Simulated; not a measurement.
# Which axis? Three views of Sr₄Br₆O

Sr₄Br₆O, hexagonal, space group P6₃mc (No. 186); a = 9.781 Å and c = 7.495 Å. The picture shows the structure after relaxing cell and atoms with PBEsol.

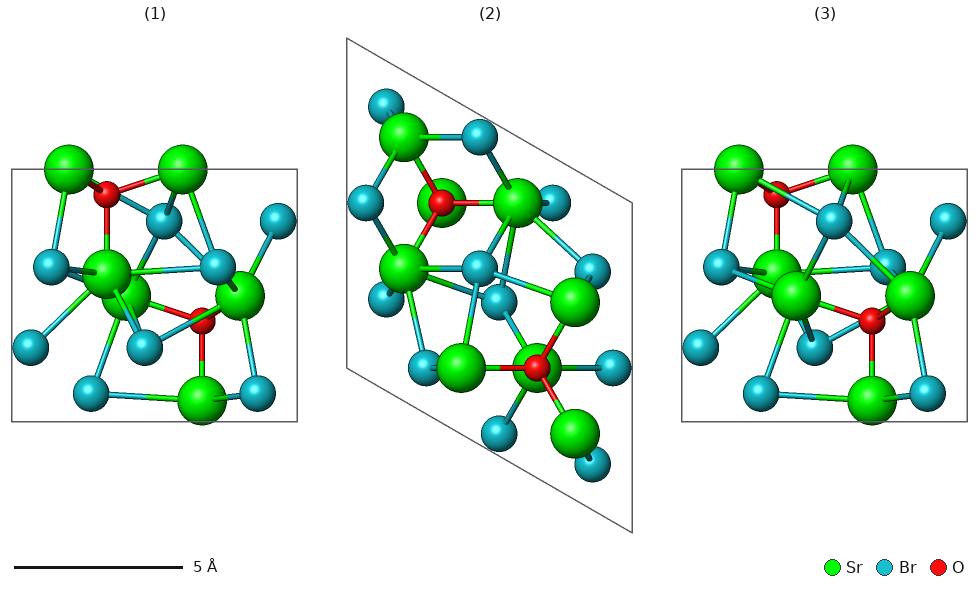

**Which panel looks down c?** Panel (2). Down c the outline of a hexagonal cell is a rhombus with angles of 60° and 120°, 9.78 Å on a side. The other two show rectangles of 8.47 by 7.50 Å, since a and b make an angle of 120° and so one of them is seen foreshortened.

Atoms that lie behind one another merge in such a view: the 22 balls drawn show at 16 places down a, 16 places down b and 20 places down c.

The structure is taken as given: this run doesn't tell whether it is the form that the compound takes at room conditions.

Cost of the run (cell relaxation, PBEsol, Sr4Br6O, 22 atoms, k-mesh 3×3×4, cutoff 420 eV): 99 s of wall time on 4 threads of Arm Neoverse V1, shared host.
